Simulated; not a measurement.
**F₂GeH₄OSi: single points with varied inputs**

How do the results and run time of F₂GeH₄OSi respond when the settings are drawn wide?

Computed with an electronic-structure code, Gaussian basis. Level: the settings change from run to run.

## Step 1: The relaxed structure

An earlier PBE0-D4 in a triple-zeta def2 set relaxation fixed the geometry.

SMILES `F[SiH](F)[O][GeH3]`, 9 atoms, charge 0, spin multiplicity 1.

Atoms are counted from 1 here; the program's logs count them from 0.

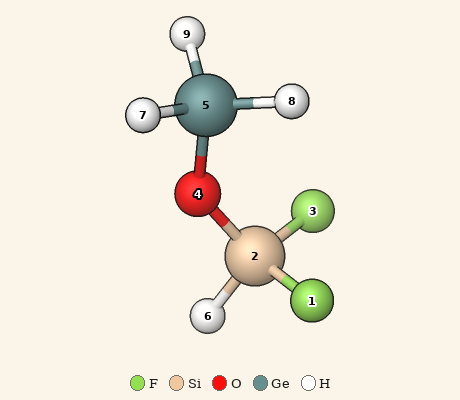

The geometry (fluorine green, silicon light orange, oxygen red, germanium teal, hydrogen white); atoms are numbered from 1 in the order of the file.

## Step 2: r2SCAN/def2-SVPD

Set apart from the defaults: charge -1, multiplicity 2, atoms shaken by 0.15 Å, D3(BJ) with three-body dispersion, the search for lower states set to light.

Input file in.yaml:

```yaml
crystal:
  periodic: [false, false, false]
  atoms:
    - {symbol: F, position_ang: [1.744857, -0.820925, -1.305637]}
    - {symbol: Si, position_ang: [1.599569, -0.099148, -0.198707]}
    - {symbol: F, position_ang: [1.776242, -0.971495, 1.112601]}
    - {symbol: O, position_ang: [0.405668, 0.262647, 0.121144]}
    - {symbol: Ge, position_ang: [-1.782832, 0.023134, 0.339777]}
    - {symbol: H, position_ang: [2.461158, 1.003312, -0.344835]}
    - {symbol: H, position_ang: [-2.658077, 1.011609, -0.701774]}
    - {symbol: H, position_ang: [-1.535422, -1.427009, -0.282915]}
    - {symbol: H, position_ang: [-1.986132, 0.560261, 1.416274]}
basis:
  gaussian: {orbitals: def2-SVPD}
total_charge: -1
magnetization: {spin_polarized: true, initial_magnetization: 1}
hamiltonian: {xc: {name: r2SCAN}, dispersion: d3bjatm}
scf: {lower_state_search: light}
output: {forces: true}
```

The run is started by

```console
$ dft run in.yaml --threads 4 --pin off --events-out ev --progress --plain --max-ram 10444MiB
```

The log of the run, shortened:

```text
Functional definition: r2SCAN
  name "r2SCAN"
  cite "Furness, Kaplan, Ning, Perdew & Sun, J. Phys. Chem. Lett. 11, 8208 (2020) doi:10.1021/acs.jpclett.0c02405"
  cite "Furness, Kaplan, Ning, Perdew & Sun, J. Phys. Chem. Lett. 11, 9248 (2020) doi:10.1021/acs.jpclett.0c03077"
  parent r2scan
[...]
1448 factors; their error is unknown
[...]
mean field -71918.35561655 eV, -2642.9508208959 hartree, gradient 6.8e-5 eV, S^2 0.754757; 1 other end points of the search recorded, 0 dependent functions left out
[...]
reference -71918.35564801 eV, -2642.9508220519 hartree; 39, 38 occupied and 124, 125 virtual orbitals, 1448 factors
Total energy: -71918.40340467 eV, -2642.9525770768 hartree
Atom 0 at     1.744857    -0.820925    -1.305637 Å, force     3.554561   -13.259892   -19.358711 eV/Å
Atom 1 at     1.599569    -0.099148    -0.198707 Å, force    20.747499     4.502369    10.687021 eV/Å
Atom 2 at     1.776242    -0.971495     1.112601 Å, force     3.475156    -3.111012     2.726723 eV/Å
Atom 3 at     0.405668     0.262647     0.121144 Å, force   -30.073965    10.583420     6.084464 eV/Å
Atom 4 at    -1.782832     0.023134     0.339777 Å, force     0.718964    -4.221648   -11.371696 eV/Å
Atom 5 at     2.461158     1.003312    -0.344835 Å, force     2.078028     1.278690     0.093955 eV/Å
Atom 6 at    -2.658077     1.011609    -0.701774 Å, force     0.846972    -1.138979     0.680489 eV/Å
Atom 7 at    -1.535422    -1.427009    -0.282915 Å, force    -0.204697     1.078867     0.618664 eV/Å
Atom 8 at    -1.986132     0.560261     1.416274 Å, force    -1.142519     4.288185     9.839090 eV/Å
Dipole moment:     0.641863    -0.024961    -0.207332 e Å
```

Wall time 16 s (4 threads of Arm Neoverse N1, shared host).

Largest force 32.457 eV/Å, ⟨S²⟩ 0.755.

## Step 3: PBEsol/x2c-TZVPPall

This run has D3(BJ) dispersion.

Input file in.yaml:

```yaml
crystal:
  periodic: [false, false, false]
  atoms:
    - {symbol: F, position_ang: [1.684960, -0.937571, -1.395808]}
    - {symbol: Si, position_ang: [1.557418, 0.007196, -0.127794]}
    - {symbol: F, position_ang: [1.841689, -0.921264, 1.127353]}
    - {symbol: O, position_ang: [0.096722, 0.648420, -0.040294]}
    - {symbol: Ge, position_ang: [-1.602626, 0.116623, 0.124730]}
    - {symbol: H, position_ang: [2.584412, 1.050127, -0.199318]}
    - {symbol: H, position_ang: [-2.400700, 1.011498, -0.827764]}
    - {symbol: H, position_ang: [-1.683353, -1.364266, -0.268333]}
    - {symbol: H, position_ang: [-1.990022, 0.343036, 1.590227]}
basis:
  gaussian: {orbitals: x2c-TZVPPall}
hamiltonian: {xc: {name: PBEsol}, dispersion: d3bj}
```

Same command.

The log of the run:

```text
Functional definition: PBEsol
  name "PBEsol"
  cite "Perdew et al., Phys. Rev. Lett. 100, 136406 (2008) doi:10.1103/PhysRevLett.100.136406"
  cite "Perdew, Burke & Ernzerhof, Phys. Rev. Lett. 77, 3865 (1996) doi:10.1103/PhysRevLett.77.3865"
  parent pbesol
  exchange = pbesol_x
  correlation = pbesol_c
1381 factors; their error is unknown
mean field evaluation 1: about -72458.8774 eV, gradient 7.8e1 eV
mean field evaluation 2: about -72418.1849 eV, gradient 1.7e2 eV
mean field evaluation 4: about -72467.0513 eV, gradient 1.4e1 eV
mean field evaluation 8: about -72467.3212 eV, gradient 2.3e-1 eV
mean field evaluation 16: about -72467.3046 eV, gradient 1.2e-4 eV
mean field -72467.30456841 eV, -2663.1243227857 hartree, gradient 2.1e-5 eV, S^2 0.000000; 0 other end points of the search recorded, 0 dependent functions left out
reference -72467.30461109 eV, -2663.1243243542 hartree; 38, 38 occupied and 201, 201 virtual orbitals, 1381 factors
Total energy: -72467.37736903 eV, -2663.1269981592 hartree
Relativity: scalar
```

Run time: 3.5 s. Hardware: 4 threads of Arm Neoverse N1, shared host.

## Step 4: wB97/ANO-RCC-VTZP

Set apart from the defaults: atoms shaken by 0.08 Å.

Input file in.yaml:

```yaml
crystal:
  periodic: [false, false, false]
  atoms:
    - {symbol: F, position_ang: [1.674900, -1.001716, -1.443804]}
    - {symbol: Si, position_ang: [1.485370, 0.038498, -0.036095]}
    - {symbol: F, position_ang: [1.921398, -0.986439, 1.200809]}
    - {symbol: O, position_ang: [0.141638, 0.597427, -0.060067]}
    - {symbol: Ge, position_ang: [-1.572679, 0.056597, 0.135456]}
    - {symbol: H, position_ang: [2.632360, 1.065249, -0.137190]}
    - {symbol: H, position_ang: [-2.402622, 1.018522, -0.883503]}
    - {symbol: H, position_ang: [-1.686849, -1.366329, -0.184359]}
    - {symbol: H, position_ang: [-1.897657, 0.286059, 1.461296]}
basis:
  gaussian: {orbitals: ANO-RCC-VTZP}
hamiltonian: {xc: {name: wB97}}
```

The command is unchanged.

The log of the run, shortened:

```text
Functional definition: wB97
  name "wB97"
  cite "Chai & Head-Gordon, J. Chem. Phys. 128, 084106 (2008) doi:10.1063/1.2834918"
  cite "Becke, J. Chem. Phys. 107, 8554 (1997) doi:10.1063/1.475007"
[...]
  # The coefficients of nought are those of the uniform gas.
[...]
      + integral(e_c_pw_opposite_spin*poly(b97_u_opposite, 1, cos1, cos2, cos3, cos4))
1670 factors; their error is unknown
504 factors; integrals over basis functions are off by at most 4.6e-5 eV
[...]
mean field -72570.68985379 eV, -2666.9236619463 hartree, gradient 5.1e-5 eV, S^2 0.000000; 0 other end points of the search recorded, 0 dependent functions left out
reference -72570.68983217 eV, -2666.9236611519 hartree; 38, 38 occupied and 185, 185 virtual orbitals, 1670 factors
Total energy: -72570.68983217 eV, -2666.9236611519 hartree
Relativity: scalar
```

It took 20 s on 4 threads of Arm Neoverse N1, shared host; peak memory 0.71 GiB.

## Step 5: r2SCAN/aug-pcseg-2

Set apart from the defaults: D3(BJ) dispersion, the search for lower states set to off.

Input file in.yaml:

```yaml
crystal:
  periodic: [false, false, false]
  atoms:
    - {symbol: F, position_ang: [1.684960, -0.937571, -1.395808]}
    - {symbol: Si, position_ang: [1.557418, 0.007196, -0.127794]}
    - {symbol: F, position_ang: [1.841689, -0.921264, 1.127353]}
    - {symbol: O, position_ang: [0.096722, 0.648420, -0.040294]}
    - {symbol: Ge, position_ang: [-1.602626, 0.116623, 0.124730]}
    - {symbol: H, position_ang: [2.584412, 1.050127, -0.199318]}
    - {symbol: H, position_ang: [-2.400700, 1.011498, -0.827764]}
    - {symbol: H, position_ang: [-1.683353, -1.364266, -0.268333]}
    - {symbol: H, position_ang: [-1.990022, 0.343036, 1.590227]}
basis:
  gaussian: {orbitals: aug-pcseg-2}
hamiltonian: {xc: {name: r2SCAN}, dispersion: d3bj}
scf: {lower_state_search: off}
output: {forces: true}
```

Launched as before.

The log of the run, shortened:

```text
Warning: the engine holds no damping parameters fitted to this dispersion correction and functional, so the run takes those fitted to r2scan beside the three-body term, which d3bj leaves out (hamiltonian.dispersion, under Limitations)
Functional definition: r2SCAN
  name "r2SCAN"
  cite "Furness, Kaplan, Ning, Perdew & Sun, J. Phys. Chem. Lett. 11, 8208 (2020) doi:10.1021/acs.jpclett.0c02405"
  cite "Furness, Kaplan, Ning, Perdew & Sun, J. Phys. Chem. Lett. 11, 9248 (2020) doi:10.1021/acs.jpclett.0c03077"
  parent r2scan
[...]
1600 factors; their error is unknown
[...]
mean field -71948.05540386 eV, -2644.0422679482 hartree, gradient 2.6e-6 eV, S^2 0.000000; 0 other end points of the search recorded, 0 dependent functions left out
[...]
reference -71948.05542858 eV, -2644.0422688567 hartree; 38, 38 occupied and 301, 301 virtual orbitals, 1600 factors
Total energy: -71948.10286706 eV, -2644.0440121889 hartree
Atom 0 at     1.684960    -0.937571    -1.395808 Å, force     0.000075    -0.017209    -0.021685 eV/Å
Atom 1 at     1.557418     0.007196    -0.127794 Å, force     0.043894     0.030668    -0.002878 eV/Å
Atom 2 at     1.841689    -0.921264     1.127353 Å, force     0.004891    -0.020288     0.024663 eV/Å
Atom 3 at     0.096722     0.648420    -0.040294 Å, force    -0.028303     0.038763    -0.001661 eV/Å
Atom 4 at    -1.602626     0.116623     0.124730 Å, force    -0.088295    -0.020427     0.008878 eV/Å
Atom 5 at     2.584412     1.050127    -0.199318 Å, force    -0.026322    -0.023098     0.001508 eV/Å
Atom 6 at    -2.400700     1.011498    -0.827764 Å, force     0.051674    -0.055018     0.058524 eV/Å
Atom 7 at    -1.683353    -1.364266    -0.268333 Å, force     0.014176     0.079350     0.019628 eV/Å
Atom 8 at    -1.990022     0.343036     1.590227 Å, force     0.028211    -0.012740    -0.086977 eV/Å
Dipole moment:    -0.413601     0.172047     0.035576 e Å
Checks for a lower state left out: stability, starts, cluster_reference, orbital_swaps, neighbouring_geometries, increment
```

Wall time 12 s (4 threads of Arm Neoverse N1, shared host); peak memory 0.65 GiB.

Largest force 0.096 eV/Å, dipole 2.16 D.

## Step 6: PBEsol/cc-pVDZ

This run has atoms shaken by 0.03 Å, D3(BJ) with three-body dispersion.

Input file in.yaml:

```yaml
crystal:
  periodic: [false, false, false]
  atoms:
    - {symbol: F, position_ang: [1.720470, -0.979379, -1.357638]}
    - {symbol: Si, position_ang: [1.553186, 0.030110, -0.182195]}
    - {symbol: F, position_ang: [1.804633, -0.961300, 1.140538]}
    - {symbol: O, position_ang: [0.087223, 0.652403, 0.016894]}
    - {symbol: Ge, position_ang: [-1.538750, 0.129936, 0.087458]}
    - {symbol: H, position_ang: [2.567582, 1.046727, -0.162143]}
    - {symbol: H, position_ang: [-2.421814, 1.024413, -0.831959]}
    - {symbol: H, position_ang: [-1.685719, -1.374643, -0.266913]}
    - {symbol: H, position_ang: [-2.020809, 0.307453, 1.585233]}
basis:
  gaussian: {orbitals: cc-pVDZ}
hamiltonian: {xc: {name: PBEsol}, dispersion: d3bjatm}
output: {forces: true}
```

Same command.

The log of the run, shortened:

```text
Functional definition: PBEsol
  name "PBEsol"
  cite "Perdew et al., Phys. Rev. Lett. 100, 136406 (2008) doi:10.1103/PhysRevLett.100.136406"
  cite "Perdew, Burke & Ernzerhof, Phys. Rev. Lett. 77, 3865 (1996) doi:10.1103/PhysRevLett.77.3865"
  parent pbesol
[...]
1252 factors; their error is unknown
[...]
mean field -71846.66505907 eV, -2640.3162415021 hartree, gradient 8.5e-5 eV, S^2 0.000000; 0 other end points of the search recorded, 0 dependent functions left out
[...]
reference -71846.66509867 eV, -2640.3162429572 hartree; 38, 38 occupied and 69, 69 virtual orbitals, 1252 factors
Total energy: -71846.73785953 eV, -2640.3189168697 hartree
Atom 0 at     1.720470    -0.979379    -1.357638 Å, force     0.173877    -1.805265    -2.799928 eV/Å
Atom 1 at     1.553186     0.030110    -0.182195 Å, force     0.657912    -0.227175     3.645103 eV/Å
Atom 2 at     1.804633    -0.961300     1.140538 Å, force     0.004295     0.444323    -0.419324 eV/Å
Atom 3 at     0.087223     0.652403     0.016894 Å, force     1.261783     1.663803    -0.476417 eV/Å
Atom 4 at    -1.538750     0.129936     0.087458 Å, force    -3.397097    -0.930392     0.865783 eV/Å
Atom 5 at     2.567582     1.046727    -0.162143 Å, force     0.713147     0.842715    -0.211362 eV/Å
Atom 6 at    -2.421814     1.024413    -0.831959 Å, force     0.238894    -0.048635    -0.021536 eV/Å
Atom 7 at    -1.685719    -1.374643    -0.266913 Å, force     0.137875     0.042776    -0.137987 eV/Å
Atom 8 at    -2.020809     0.307453     1.585233 Å, force     0.209313     0.017850    -0.444332 eV/Å
Dipole moment:    -0.261851     0.246365    -0.166682 e Å
```

It took 1.8 s on 4 threads of Arm Neoverse N1, shared host.

Largest force 3.711 eV/Å, dipole 1.90 D.

[end of part 1 of 2]
